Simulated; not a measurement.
**SiH− (triplet): correlated methods under varied settings at distance Si1–H2 = 2.536 Å**

Aim: run SiH− (triplet) at one geometry under a spread of methods and options, and see what each costs and gives.

Method: the settings change from run to run; program: unnamed code, Gaussian basis.

13 further runs of the same task are left out: 1 for a known fault of the program, 8 that didn't finish, 4 set aside as unsound or not needed. Runs told in other sessions of the task aren't counted.

## (1) The geometry

The geometry derives from a PBE0/def2-TZVPD stationary point (not a proven minimum). One bond is set to the value named and the two fragments are kept rigid.

2 atoms, charge -1, spin multiplicity 3.

Atoms are counted from 1 here; the program's logs count them from 0.

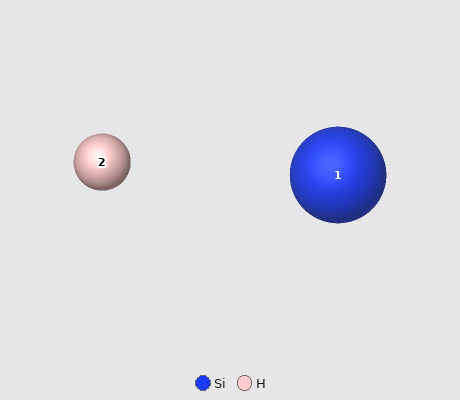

The structure; silicon blue, hydrogen pink; atoms are numbered from 1 in the order of the file.

Geometry (Å):

```xyz
2
charge -1, multiplicity 3
Si    0.0000    0.0000    0.0000
H     0.0000    0.0000    2.5360
```

## (2) MP2 on UHF/aug-cc-pVDZ

The input, in.yaml:

```yaml
crystal:
  periodic: [false, false, false]
  atoms:
    - {symbol: Si, position_ang: [0.000000, 0.000000, 0.000000]}
    - {symbol: H, position_ang: [0.000000, 0.000000, 2.536000]}
basis:
  gaussian: {orbitals: aug-cc-pVDZ}
total_charge: -1
magnetization: {spin_polarized: true, initial_magnetization: 2}
correlation: {method: mp2, electrons: all}
accuracy: high
output: {forces: true}
```

Run with:

```bash
$ dft run in.yaml --threads 1 --pin off --events-out ev --progress --plain --max-ram 2393MiB
```

The program printed:

```text
Functional definition: HF
  name "HF"
  cite "Fock, Z. Phys. 61, 126 (1930) doi:10.1007/BF01340294"
  parent pbe
  exchange = exact_x
  correlation = 0
616 factors; integrals over basis functions are off by at most 3.1e-9 eV
mean field evaluation 1: about -7873.6748 eV, gradient 7.6e0 eV
mean field evaluation 2: about -7873.6773 eV, gradient 7.6e0 eV
mean field evaluation 4: about -7874.8202 eV, gradient 1.2e0 eV
mean field evaluation 8: about -7874.8930 eV, gradient 3.2e-1 eV
mean field evaluation 16: about -7875.0254 eV, gradient 3.1e-6 eV
mean field evaluation 32: about -7875.0254 eV, gradient 1.5e-8 eV
mean field evaluation 64: about -7873.4109 eV, gradient 3.7e-1 eV
mean field -7875.02540325 eV, -289.4018456853 hartree, gradient 1.9e-8 eV, S^2 2.435092; 6 other end points of the search recorded, 0 dependent functions left out
reference -7875.02540325 eV, -289.4018456853 hartree; 9, 7 occupied and 27, 29 virtual orbitals, 616 factors
second order -2.22730181 eV of doubles, -0.00000000 eV of singles
the calculation of the forces begins
Total energy: -7877.25270505 eV, -289.4836975170 hartree
Atom 0 at     0.000000     0.000000     0.000000 Å, force     0.000000    -0.000000     1.550925 eV/Å
Atom 1 at     0.000000     0.000000     2.536000 Å, force    -0.000000     0.000000    -1.550925 eV/Å
Dipole moment:    -0.000000    -0.000000    -0.896041 e Å
```

It took 0.96 s on 1 thread of Arm Neoverse V1, shared host.

From the report: ⟨S²⟩ of the determinant 2.435 (pure triplet: 2.00).

## (3) BCCD(T) on ROHF/aug-cc-pVDZ

The input, in.yaml:

```yaml
crystal:
  periodic: [false, false, false]
  atoms:
    - {symbol: Si, position_ang: [0.000000, 0.000000, 0.000000]}
    - {symbol: H, position_ang: [0.000000, 0.000000, 2.536000]}
basis:
  gaussian: {orbitals: aug-cc-pVDZ}
total_charge: -1
magnetization: {spin_polarized: false, initial_magnetization: 2}
correlation: {method: bccd_t, electrons: outside_noble_gas}
accuracy: high
```

The command is unchanged.

The program printed (excerpt; [...] marks lines left out):

```text
Functional definition: HF
  name "HF"
  cite "Fock, Z. Phys. 61, 126 (1930) doi:10.1007/BF01340294"
  parent pbe
[...]
616 factors; integrals over basis functions are off by at most 3.1e-9 eV
[...]
mean field -7874.76348546 eV, -289.3922203842 hartree, gradient 4.2e-8 eV, S^2 2.000000; 11 other end points of the search recorded, 0 dependent functions left out
[...]
determinant -7874.76348546 eV, -289.3922203842 hartree, with singles and doubles -7877.94180193 eV, -289.5090213601 hartree
determinant -7873.25142778 eV, -289.3366532894 hartree, with singles and doubles -7876.41496211 eV, -289.4529110318 hartree
determinant -7872.80830039 eV, -289.3203686583 hartree, with singles and doubles -7875.55714761 eV, -289.4213869303 hartree
determinant -7872.21713760 eV, -289.2986438265 hartree, with singles and doubles -7874.95488754 eV, -289.3992542808 hartree
determinant -7871.37869585 eV, -289.2678316605 hartree, with singles and doubles -7874.62530126 eV, -289.3871422087 hartree
determinant -7869.97227089 eV, -289.2161464962 hartree, with singles and doubles -7872.97811603 eV, -289.3266092677 hartree
5 core orbitals not correlated: weight in the atoms' cores, before any rotation towards them, 1.000 or more for the frozen orbitals, at most 0.000 for the correlated occupied ones
reference -7874.76348546 eV, -289.3922203842 hartree; 4, 2 occupied and 27, 29 virtual orbitals, 616 factors
second order -2.30150032 eV of doubles, -0.06308635 eV of singles
cycle   1  -3.18326210 eV  change   -4.9e-3 eV  update   2.0e-2
[...]
cycle  31  -3.17826951 eV  change   2.0e-10 eV  update  5.5e-10
perturbative correction -0.13235939 eV, -0.0048641178 hartree
Total energy: -7878.07411436 eV, -289.5138837523 hartree
```

It took 3.3 s on 1 thread of Arm Neoverse V1, shared host.

From the report: correlation -3.3106 eV; largest double amplitude 0.13.

## (4) CASCI(2,6)/cc-pVDZ

The input, in.yaml:

```yaml
crystal:
  periodic: [false, false, false]
  atoms:
    - {symbol: Si, position_ang: [0.000000, 0.000000, 0.000000]}
    - {symbol: H, position_ang: [0.000000, 0.000000, 2.536000]}
basis:
  gaussian: {orbitals: cc-pVDZ, fitting: {mean_field: def2-universal-jkfit}}
total_charge: -1
magnetization: {spin_polarized: false, initial_magnetization: 2}
correlation: {active_space: {window: {electrons: 2, orbitals: 6}, fixed_orbitals: true}}
output: {forces: true}
```

The command is unchanged.

The program printed:

```text
Functional definition: HF
  name "HF"
  cite "Fock, Z. Phys. 61, 126 (1930) doi:10.1007/BF01340294"
  parent pbe
  exchange = exact_x
  correlation = 0
146 factors; integrals over basis functions are off by at most 5.9e-1 eV
mean field evaluation 1: about -7873.6108 eV, gradient 8.7e0 eV
mean field evaluation 2: about -7874.3362 eV, gradient 2.8e0 eV
mean field evaluation 4: about -7874.3840 eV, gradient 6.4e-2 eV
mean field -7874.38403554 eV, -289.3782758569 hartree, gradient 1.3e-6 eV, S^2 2.000000; 0 other end points of the search recorded, 0 dependent functions left out
reference -7874.38403554 eV, -289.3782758569 hartree; 9, 7 occupied and 14, 16 virtual orbitals, 146 factors
state -7874.42047904 eV, -289.3796151309 hartree
the calculation of the forces begins
mean field evaluation 8: about -7874.3840 eV, gradient 1.3e-6 eV
Total energy: -7874.42047904 eV, -289.3796151309 hartree
Atom 0 at     0.000000     0.000000     0.000000 Å, force     0.000000     0.000000     1.727835 eV/Å
Atom 1 at     0.000000     0.000000     2.536000 Å, force    -0.000000    -0.000000    -1.727835 eV/Å
Dipole moment:    -0.000000    -0.000000    -1.013828 e Å
```

Run time: 0.09 s. Hardware: 1 thread of Arm Neoverse V1, shared host.

From the report: 8 determinants; active occupations 1.00, 1.00, 0.00, 0.00, 0.00, 0.00.

## (5) MP2 on ROHF/aug-cc-pVDZ

The input, in.yaml:

```yaml
crystal:
  periodic: [false, false, false]
  atoms:
    - {symbol: Si, position_ang: [0.000000, 0.000000, 0.000000]}
    - {symbol: H, position_ang: [0.000000, 0.000000, 2.536000]}
basis:
  gaussian: {orbitals: aug-cc-pVDZ}
total_charge: -1
magnetization: {spin_polarized: false, initial_magnetization: 2}
correlation: {method: mp2, electrons: all}
accuracy: high
output: {forces: true}
```

Launched as before.

The program printed (excerpt; [...] marks lines left out):

```text
Functional definition: HF
  name "HF"
  cite "Fock, Z. Phys. 61, 126 (1930) doi:10.1007/BF01340294"
  parent pbe
[...]
616 factors; integrals over basis functions are off by at most 3.1e-9 eV
[...]
mean field -7874.76348546 eV, -289.3922203842 hartree, gradient 4.2e-8 eV, S^2 2.000000; 8 other end points of the search recorded, 0 dependent functions left out
[...]
reference -7874.76348546 eV, -289.3922203842 hartree; 9, 7 occupied and 27, 29 virtual orbitals, 616 factors
second order -2.46654351 eV of doubles, -0.06326944 eV of singles
[...]
Total energy: -7877.29329840 eV, -289.4851892951 hartree
Atom 0 at     0.000000     0.000000     0.000000 Å, force     0.000000    -0.000000     1.682435 eV/Å
Atom 1 at     0.000000     0.000000     2.536000 Å, force    -0.000000     0.000000    -1.682435 eV/Å
Dipole moment:    -0.000000    -0.000000    -0.929340 e Å
```

Wall time 1.3 s (1 thread of Arm Neoverse V1, shared host).

## (6) CCSD on UHF/aug-cc-pVDZ

The input, in.yaml:

```yaml
crystal:
  periodic: [false, false, false]
  atoms:
    - {symbol: Si, position_ang: [0.000000, 0.000000, 0.000000]}
    - {symbol: H, position_ang: [0.000000, 0.000000, 2.536000]}
basis:
  gaussian: {orbitals: aug-cc-pVDZ}
total_charge: -1
magnetization: {spin_polarized: true, initial_magnetization: 2}
correlation: {method: ccsd, electrons: valence}
scf: {omitted_lower_state_checks: [cluster_reference]}
```

Same command.

The program printed (excerpt; [...] marks lines left out):

```text
Functional definition: HF
  name "HF"
  cite "Fock, Z. Phys. 61, 126 (1930) doi:10.1007/BF01340294"
  parent pbe
[...]
363 factors; integrals over basis functions are off by at most 7.5e-4 eV
[...]
mean field -7875.02540221 eV, -289.4018456471 hartree, gradient 4.6e-6 eV, S^2 2.435093; 6 other end points of the search recorded, 0 dependent functions left out
5 core orbitals not correlated: weight in the atoms' cores, before any rotation towards them, 1.000 or more for the frozen orbitals, at most 0.000 for the correlated occupied ones
reference -7875.02540221 eV, -289.4018456471 hartree; 4, 2 occupied and 27, 29 virtual orbitals, 363 factors
second order -2.06267935 eV of doubles, -0.00000000 eV of singles
cycle   1  -2.52716393 eV  change   -4.6e-1 eV  update   7.4e-2
[...]
cycle  15  -2.92012558 eV  change   -3.1e-6 eV  update   4.7e-6
Total energy: -7877.94552779 eV, -289.5091582830 hartree
Checks for a lower state left out: cluster_reference
```

It took 0.75 s on 1 thread of Arm Neoverse V1, shared host.

From the report: ⟨S²⟩ of the determinant 2.435 (pure triplet: 2.00); correlation -2.9201 eV; T1 0.074; largest double amplitude 0.13.

## (7) CCSDT(Q) on UHF/def2-TZVP

The input, in.yaml:

```yaml
crystal:
  periodic: [false, false, false]
  atoms:
    - {symbol: Si, position_ang: [0.000000, 0.000000, 0.000000]}
    - {symbol: H, position_ang: [0.000000, 0.000000, 2.536000]}
basis:
  gaussian: {orbitals: def2-TZVP}
total_charge: -1
magnetization: {spin_polarized: true, initial_magnetization: 2}
correlation: {method: ccsdt_q, electrons: outside_noble_gas}
accuracy: high
scf: {lower_state_search: off}
output: {forces: true}
```

Launched as before.

The program printed (excerpt; [...] marks lines left out):

```text
Functional definition: HF
  name "HF"
  cite "Fock, Z. Phys. 61, 126 (1930) doi:10.1007/BF01340294"
  parent pbe
[...]
526 factors; integrals over basis functions are off by at most 3.9e-9 eV
[...]
mean field -7874.88923134 eV, -289.3968414603 hartree, gradient 1.8e-8 eV, S^2 2.417032; 0 other end points of the search recorded, 0 dependent functions left out
5 core orbitals not correlated: weight in the atoms' cores, before any rotation towards them, 1.000 or more for the frozen orbitals, at most 0.000 for the correlated occupied ones
reference -7874.88923134 eV, -289.3968414603 hartree; 4, 2 occupied and 34, 36 virtual orbitals, 526 factors
second order -2.25806936 eV of doubles, -0.00000000 eV of singles
cycle   1  -2.68247834 eV  change   -4.2e-1 eV  update   7.6e-2
[...]
cycle  35  -3.24772371 eV  change   3.9e-10 eV  update  1.2e-10
perturbative correction -0.00859211 eV, -0.0003157544 hartree
[...]
Total energy: -7878.14554717 eV, -289.5165088596 hartree
Atom 0 at     0.000000     0.000000     0.000000 Å, force     0.000000    -0.000000     1.525090 eV/Å
Atom 1 at     0.000000     0.000000     2.536000 Å, force    -0.000000     0.000000    -1.525090 eV/Å
Dipole moment:     0.000000    -0.000000    -0.591006 e Å
Checks for a lower state left out: starts, cluster_reference, orbital_swaps, neighbouring_geometries, increment
```

It took 74 s on 1 thread of Arm Neoverse V1, shared host; peak memory 1.2 GiB.

From the report: ⟨S²⟩ of the determinant 2.417 (pure triplet: 2.00); correlation -3.2563 eV; T1 0.080; largest double amplitude 0.18.

## (8) All runs side by side

Where basis and cores are those of an earlier FCI/aug-cc-pVDZ run (-7878.1267 eV), and the records show the same count of frozen orbitals and kind of state, the miss against it is given; a blank cell means that this couldn't be shown.

| level | correlated | functions | energy (eV) | from FCI (meV) | time |
| --- | --- | --- | --- | --- | --- |
| MP2 on UHF/aug-cc-pVDZ | all | 36 | -7877.2527 |  | 0.96 s |
| BCCD(T) on ROHF/aug-cc-pVDZ | outside noble gas | 36 | -7878.0741 | 52.6 | 3.3 s |
| CASCI(2,6)/cc-pVDZ |  | 23 | -7874.4205 |  | 0.09 s |
| MP2 on ROHF/aug-cc-pVDZ | all | 36 | -7877.2933 |  | 1.3 s |
| CCSD on UHF/aug-cc-pVDZ | valence | 36 | -7877.9455 | 181.2 | 0.75 s |
| CCSDT(Q) on UHF/def2-TZVP | outside noble gas | 43 | -7878.1455 |  | 74 s |

## (9) Results

```
quantity                            value
    runs                                6
quickest       CASCI(2,6)/cc-pVDZ, 0.09 s
 slowest  CCSDT(Q) on UHF/def2-TZVP, 74 s
```

In words: Total energies in different bases, with other cores or another treatment of relativity can't be set against each other. CCSDT(Q) on UHF/def2-TZVP took 817 times as long as CASCI(2,6)/cc-pVDZ; the jobs differ in more than the method. Among the correlated runs with a miss given, it spans +53 to +181 meV.
